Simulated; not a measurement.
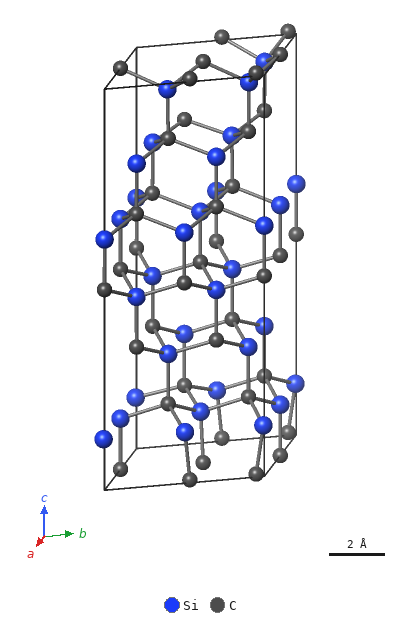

**Figure 1.** The structure as given in the input (ball-and-stick view of the cell of the calculation, seen slightly off an axis).

Field-gradient calculation of Si23C24 (part 1 of 3)

- system: Si23C24 (defect cell, 47 atoms in the cell)
- method: DFT, PBE, plane waves, PAW, spin-polarised

### The input
```yaml
crystal:
  lattice:
    - [6.19, 0.0, 0.0]
    - [-3.095, 5.3606972494, 0.0]
    - [0.0, 0.0, 15.17]
  atoms:
    - { symbol: Si, position: [-0.0030426295, -0.0060852589, 0.1271739326] }
    - { symbol: Si, position: [-0.003075212, 0.5030726489, 0.1271703591] }
    - { symbol: Si, position: [0.4999920341, -1.59319e-05, 0.1267906104] }
    - { symbol: Si, position: [0.5061478609, 0.5030726489, 0.1271703591] }
    - { symbol: Si, position: [0.0002453153, 0.0004906306, 0.6251887889] }
    - { symbol: Si, position: [0.000245001, 0.4997309804, 0.6251852468] }
    - { symbol: Si, position: [0.4999940254, -1.19493e-05, 0.6244709653] }
    - { symbol: Si, position: [0.4994859795, 0.4997309804, 0.6251852468] }
    - { symbol: Si, position: [0.1666619645, 0.333323929, 0.291713617] }
    - { symbol: Si, position: [0.1674641984, 0.8337375545, 0.2937746684] }
    - { symbol: Si, position: [0.6662534382, 0.3325068765, 0.2937814691] }
    - { symbol: Si, position: [0.6662733561, 0.8337375545, 0.2937746684] }
    - { symbol: Si, position: [0.331274047, 0.1687118564, 0.7915701923] }
    - { symbol: Si, position: [0.3312811035, 0.662562207, 0.7915665896] }
    - { symbol: Si, position: [0.8374378095, 0.1687118564, 0.7915701923] }
    - { symbol: Si, position: [0.8333311203, 0.6666622407, 0.7909876552] }
    - { symbol: Si, position: [0.1737472271, 0.836911672, 0.9534856217] }
    - { symbol: Si, position: [0.6631030221, 0.3262060442, 0.9534693219] }
    - { symbol: Si, position: [0.6631644448, 0.836911672, 0.9534856217] }
    - { symbol: Si, position: [0.3329055205, 0.1670758479, 0.4590121875] }
    - { symbol: Si, position: [0.3329116559, 0.6658233117, 0.4590038998] }
    - { symbol: Si, position: [0.8341703273, 0.1670758479, 0.4590121875] }
    - { symbol: Si, position: [0.8333293011, 0.6666586022, 0.4591429484] }
    - { symbol: C, position: [-0.028462714, -0.056925428, 0.0048144608], spin: 0.5 }
    - { symbol: C, position: [-0.0286303693, 0.5285858911, 0.0048280085], spin: 0.5 }
    - { symbol: C, position: [0.4999919094, -1.61811e-05, 0.0001630355] }
    - { symbol: C, position: [0.5572162604, 0.5285858911, 0.0048280085], spin: 0.5 }
    - { symbol: C, position: [-8.61917e-05, -0.0001723834, 0.4999273901] }
    - { symbol: C, position: [-8.3495e-05, 0.5000715942, 0.4999220113] }
    - { symbol: C, position: [0.4999948268, -1.03464e-05, 0.49888003] }
    - { symbol: C, position: [0.5001550892, 0.5000715942, 0.4999220113] }
    - { symbol: C, position: [0.1666839048, 0.3333678096, 0.1634287787] }
    - { symbol: C, position: [0.1687685501, 0.8343846961, 0.1696524417] }
    - { symbol: C, position: [0.665608009, 0.331216018, 0.1696637955] }
    - { symbol: C, position: [0.665616146, 0.8343846961, 0.1696524417] }
    - { symbol: C, position: [0.3338304544, 0.1661460422, 0.6658322687] }
    - { symbol: C, position: [0.3338274763, 0.6676549526, 0.6658249957] }
    - { symbol: C, position: [0.8323155878, 0.1661460422, 0.6658322687] }
    - { symbol: C, position: [0.8333251416, 0.6666502831, 0.6665006057] }
    - { symbol: C, position: [0.1666614103, 0.3333228206, 0.8263780386], spin: 0.5 }
    - { symbol: C, position: [0.1678437201, 0.8339124967, 0.8312101425] }
    - { symbol: C, position: [0.6660735104, 0.3321470208, 0.8312024701] }
    - { symbol: C, position: [0.6660687766, 0.8339124967, 0.8312101425] }
    - { symbol: C, position: [0.3326829023, 0.1672965755, 0.3340147014] }
    - { symbol: C, position: [0.3326908981, 0.6653817962, 0.3340027446] }
    - { symbol: C, position: [0.8346136732, 0.1672965755, 0.3340147014] }
    - { symbol: C, position: [0.8333269453, 0.6666538906, 0.3342185063] }
magnetization:
  spin_polarized: true
kpoints:
  mp_grid: { grid: [4, 4, 2] }
scf:
  occupations: { method: fermi_dirac, width: 0.01 }
  mixing: { algorithm: msr1, beta: 0.7, ndim: 8 }
hamiltonian:
  xc: pbe
  pseudopotentials: { kind: paw }
output:
  forces: true
  stress: true
  populations: true
  efg: { contact_densities: true }
```

Run on 4 threads of Arm Neoverse V1, 24 GiB of memory available, shared host.

Run as:
```bash
dft run input.yaml --threads 4 --pin off --max-ram 8192MiB --backend cpu --events-out ev --progress --plain --runs-dir out
```

### What the program printed
```
Engine: dft, aarch64-unknown-linux-gnu
Pseudopotentials: kind: paw
Pseudopotential: Si, paw, valence charge 4, recommended cutoff 420 eV (normal), Si.paw
Pseudopotential: C, paw, valence charge 4, recommended cutoff 420 eV (normal), C.paw
Functional definition: PBE
  parameter kappa = 0.804
  parameter beta = 0.06672455060314922
  exchange = pbe_x(kappa = kappa, mu = beta*pi^2/3)
  correlation = pbe_c(beta = beta)
Crystal: 47 atoms, lattice volume = 503.382 Å³
Basis set: ecut = 420 eV, 9873 PW (Γ), exchange–correlation on 90×90×216 points (8 copies of the dense FFT grid, shifted against one another)
Bands: 142, of which v1, the nominal top of the filled ones, is band 94 counted from 1 (93 counted from 0)
Symmetry: 2 space group operations
Space group: Cm (ITA 8), of the structure as read, at distance tolerance 8.0e-5 Å
Magnetic group: BNS 8.32 (UNI 39), of the structure as read, at distance tolerance 8.0e-5 Å
k-points: 14 of 32 (time reversal used)
Non-local potential: Si, projectors of the file, l = 0: 2, l = 1: 2, l = 2: 2
Non-local potential: C, projectors of the file, l = 0: 2, l = 1: 2, l = 2: 1
PAW form: soft (Blöchl's): semilocal exchange-correlation on the pseudo side does not see the compensation charge
PAW one-centre angular grid: Si, 110 points (default); XC on 64 Gauss nodes
PAW one-centre angular grid: C, 110 points (default); XC on 64 Gauss nodes
Initial density: superposition of atomic densities (chi_scale 0.1, normalization cell)
Starting moments: Σ|m| = 2 μB on 4 of 47 sites
Initial wavefunctions: pseudopotential atomic-orbital guess
Functional: x = pbe(κ = 0.804, μ = 0.2195149727645171), c = pbe(β = 0.06672455060314922)
SCF iter   1: F=—  HF=-20688.752574 eV  |F-HF|=—  |Δ(HF+E_count)|=         —  Δρ=7.56e-2 (↑7.24e-2 ↓7.56e-2)  dr2=1.34e2  dr2_m=2.50e-1  M=0.000 μB ∫|m|=0.445 μB  β_m=0.70  ethr=3.10e-3  ⟨swp⟩=6.0  Hψ=17215  notcnv=0  defer=847
preconditioner: auto → Resta (q_TF=auto, 2.315 Å⁻¹)  ε∞=4.2  [insulator: Δε(μ)=0.573 eV  Ē_g=12.588 eV  σ=0.010 eV  W_gap=1.00  n_scr=94 (ndim 8)  ℏωp=22.7 eV  f_vac=0.000  D(μ)=0.00/eV (n_scr^D=0)  ε∞_Penn≈4.2]
spin=Collinear: Resta preconditioning applied to the charge; magnetization (m = ρ↑ − ρ↓) channel mixes plain (no charge-response kernel on spin).
SCF iter   2: F=—  HF=-20651.709522 eV  |F-HF|=—  |Δ(HF+E_count)|=    3.70e1  Δρ=2.71e-2 (↑2.71e-2 ↓2.68e-2)  dr2=2.09e1  dr2_m=2.64e-2  M=0.128 μB ∫|m|=0.296 μB  β_m=0.70  ethr=3.10e-3  ⟨swp⟩=4.0  Hψ=9695  notcnv=0  defer=1118
SCF iter   3: F=—  HF=-20651.560517 eV  |F-HF|=—  |Δ(HF+E_count)|=   1.49e-1  Δρ=1.69e-2 (↑1.69e-2 ↓1.61e-2)  dr2=1.37e1  dr2_m=1.10e-2  M=0.000 μB ∫|m|=0.118 μB  β_m=0.70  ethr=3.10e-3  ⟨swp⟩=3.0  Hψ=7482  notcnv=0  defer=1122
SCF iter   4: F=—  HF=-20649.298429 eV  |F-HF|=—  |Δ(HF+E_count)|=    2.26e0  Δρ=5.41e-3 (↑5.41e-3 ↓5.16e-3)  dr2=7.90e-1  dr2_m=1.86e-3  M=0.000 μB ∫|m|=0.063 μB  β_m=0.70  ethr=3.10e-3  ⟨swp⟩=3.0  Hψ=7603  notcnv=0  defer=1108
SCF iter   5: F=—  HF=-20649.374134 eV  |F-HF|=—  |Δ(HF+E_count)|=   7.57e-2  Δρ=4.65e-3 (↑4.56e-3 ↓4.65e-3)  dr2=1.75e0  dr2_m=3.73e-4  M=0.000 μB ∫|m|=0.043 μB  β_m=0.70  ethr=4.20e-4  ⟨swp⟩=3.9  Hψ=6225  notcnv=0  defer=1104
SCF iter   6: F=—  HF=-20649.272037 eV  |F-HF|=—  |Δ(HF+E_count)|=   1.02e-1  Δρ=1.17e-3 (↑1.17e-3 ↓1.12e-3)  dr2=9.48e-2  dr2_m=9.56e-5  M=0.000 μB ∫|m|=0.025 μB  β_m=0.70  ethr=4.20e-4  ⟨swp⟩=3.4  Hψ=4469  notcnv=0  defer=1108
Mixer restart at iter 6: flushing history
spin-set hold released at iteration 6 (site moments contracting): the magnetisation degrees of freedom join the quasi-Newton model from the next iteration; the mixer history was flushed
SCF iter   7: F=—  HF=-20649.294911 eV  |F-HF|=—  |Δ(HF+E_count)|=   2.29e-2  Δρ=2.43e-3 (↑2.42e-3 ↓2.43e-3)  dr2=3.99e-1  dr2_m=2.14e-5  M=-0.000 μB ∫|m|=0.020 μB  β_m=0.38  ethr=5.04e-5  ⟨swp⟩=3.4  Hψ=5657  notcnv=0  defer=1108  recentre
SCF iter   8: F=—  HF=-20649.266881 eV  |F-HF|=—  |Δ(HF+E_count)|=   2.80e-2  Δρ=4.66e-4 (↑4.66e-4 ↓4.35e-4)  dr2=1.16e-2  dr2_m=4.03e-5  M=-0.000 μB ∫|m|=0.019 μB  β_m=0.54  ethr=5.04e-5  ⟨swp⟩=3.3  Hψ=5320  notcnv=0  defer=1108
SCF iter   9: F=—  HF=-20649.267399 eV  |F-HF|=—  |Δ(HF+E_count)|=   5.18e-4  Δρ=1.34e-4 (↑1.15e-4 ↓1.34e-4)  dr2=7.89e-4  dr2_m=2.36e-6  M=-0.000 μB ∫|m|=0.012 μB  β_m=0.60  ethr=6.16e-6  ⟨swp⟩=2.9  Hψ=4286  notcnv=0  defer=1108
SCF iter  10: F=—  HF=-20649.267449 eV  |F-HF|=—  |Δ(HF+E_count)|=   4.97e-5  Δρ=5.00e-5 (↑3.33e-5 ↓5.00e-5)  dr2=9.18e-5  dr2_m=5.56e-7  M=-0.000 μB ∫|m|=0.009 μB  β_m=0.70  ethr=4.20e-7  ⟨swp⟩=1.9  Hψ=3077  notcnv=0  defer=1108
SCF iter  11: F=—  HF=-20649.267129 eV  |F-HF|=—  |Δ(HF+E_count)|=   3.20e-4  Δρ=1.76e-5 (↑1.76e-5 ↓1.21e-5)  dr2=8.17e-6  dr2_m=3.46e-7  M=-0.000 μB ∫|m|=0.007 μB  β_m=0.67  ethr=4.88e-8  ⟨swp⟩=2.5  Hψ=5158  notcnv=0  defer=1108
SCF iter  12: F=—  HF=-20649.267129 eV  |F-HF|=—  |Δ(HF+E_count)|=   6.50e-7  Δρ=1.27e-5 (↑1.27e-5 ↓6.16e-6)  dr2=2.09e-6  dr2_m=2.61e-7  M=-0.000 μB ∫|m|=0.006 μB  β_m=0.66  ethr=4.34e-9  ⟨swp⟩=2.0  Hψ=4998  notcnv=0  defer=1108
SCF iter  13: F=—  HF=-20649.267130 eV  |F-HF|=—  |Δ(HF+E_count)|=   4.96e-7  Δρ=7.13e-6 (↑7.13e-6 ↓5.93e-6)  dr2=1.29e-7  dr2_m=1.79e-7  M=-0.000 μB ∫|m|=0.005 μB  β_m=0.76  ethr=1.11e-9  ⟨swp⟩=2.0  Hψ=4987  notcnv=0  defer=1108
SCF iter  14: F=—  HF=-20649.267130 eV  |F-HF|=—  |Δ(HF+E_count)|=   3.81e-7  Δρ=5.25e-6 (↑4.81e-6 ↓5.25e-6)  dr2=1.45e-8  dr2_m=1.14e-7  M=-0.000 μB ∫|m|=0.004 μB  β_m=0.88  ethr=5.32e-11  ⟨swp⟩=17.2  Hψ=26495  notcnv=0
iter 15 did not close the SCF: its close was put off for a magnetic moment that had not settled (scf_convergence_deferred on its scf_iter line)
SCF iter  15: F=-20649.267131 eV  HF=-20649.267131 eV  |F-HF|=2.51e-8  |Δ(HF+E_count)|=   4.29e-7  Δρ=3.62e-6 (↑3.62e-6 ↓2.56e-6)  dr2=2.99e-8  dr2_m=4.20e-8  M=-0.000 μB ∫|m|=0.002 μB  β_m=0.94  ethr=7.72e-12  ⟨swp⟩=6.0  Hψ=14097  notcnv=0
iter 16 did not close the SCF: its close was put off for a magnetic moment that had not settled (scf_convergence_deferred on its scf_iter line)
SCF iter  16: F=-20649.267131 eV  HF=-20649.267131 eV  |F-HF|=7.15e-9  |Δ(HF+E_count)|=   2.37e-7  Δρ=1.04e-6 (↑6.99e-7 ↓1.04e-6)  dr2=1.75e-8  dr2_m=1.27e-9  M=-0.000 μB ∫|m|=0.000 μB  β_m=0.93  ethr=7.72e-12  ⟨swp⟩=2.0  Hψ=12420  notcnv=0
SCF iter  17: F=-20649.267131 eV  HF=-20649.267131 eV  |F-HF|=2.78e-9  |Δ(HF+E_count)|=   8.21e-9  Δρ=4.12e-7 (↑2.79e-7 ↓4.12e-7)  dr2=4.73e-9  dr2_m=8.59e-11  M=-0.000 μB ∫|m|=0.000 μB  ethr=7.72e-12  ⟨swp⟩=1.1  Hψ=9755  notcnv=0
SCF 1 converged in 17 iterations: F = -20649.267131 eV  dr2 = 4.73e-9
  greatest PAW one-centre occupation: 0.679 electrons in one spin orbital (limit 2), on the C atom at site 23 (counted from 0), in its partial waves of l = 0
```

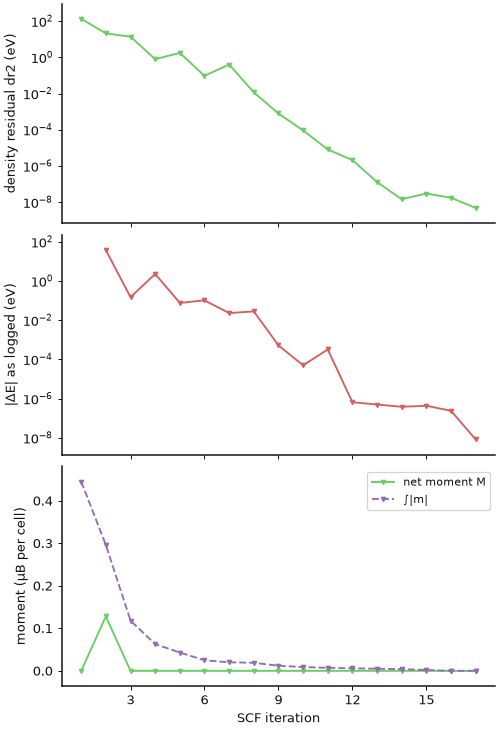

**Figure 2.** Convergence of the self-consistent field: density residual dr2, size of the energy change and magnetic moment against the SCF iteration. The residual falls unevenly and jumps up by a factor of two or more 3 times on the way down. The net moment starts and ends at 0.0 μB per cell, and ∫|m| falls to zero.

```
WARN: the starting moments were not kept: the SCF closed with an absolute magnetisation of 1.0e-4 μB, where they sum to 2 μB in size (4 sites). That is at most 0.1 of that sum. Measured as dr2_m measures the in/out step, that magnetisation stands 1.4e-9 eV from none, at or under the dr2_threshold of 1.0e-7 eV: it is no larger than a step whose dr2_m would equal this threshold. The system may hold no moment; this SCF shows only that its start led to no more than that. To try another start: raise the starting moments (crystal.atoms[].spin, magnetization.per_species, magnetization.initial_magnetization, or on a non-collinear deck that types none of these the spinor_matrix: blocks that start its atoms; where the total moment is fixed, keep their sum and leave initial_magnetization as it is; typed ones take the place of any that the run laid by itself, positive ones on a crystal's lanthanoids without a Hubbard term where scf.initial_density.shell_occupations: [] is typed) or, if the notice of its spin-set hold's release reads "site moments contracting" or "site moments show no strong build", lengthen the hold (scf.mixing.spin_hold: { on: { confirm: 4 } }). Each may lead to a state that holds a moment. A second SCF, from the converged charge density, with the starting moments and any scf.initial_density.shell_occupations laid on it anew, would have followed, and was not run: the deck does not ask for one (magnetization.retry_lost_moments is false, the default). To let it run, set magnetization.retry_lost_moments: true and run the deck again, where that key's refused combinations let it; where memory then withholds it, that run's warning says so.
SCF converged after 17 iterations
Magnetization: -0.0000 μB (94.0000 up, 94.0000 down)
Absolute magnetization: 0.0001 μB (∫|ρ↑−ρ↓|, with the PAW one-centre terms)
Spin contamination: 0.0000 ħ² per cell (⟨S²⟩ above its minimum at these occupations)
```

Timing: the run behind this (47 atoms in its input) took 2.6 min of wall time on 4 threads of Arm Neoverse V1. The machine was shared, so the time is rough. The program was a development build.
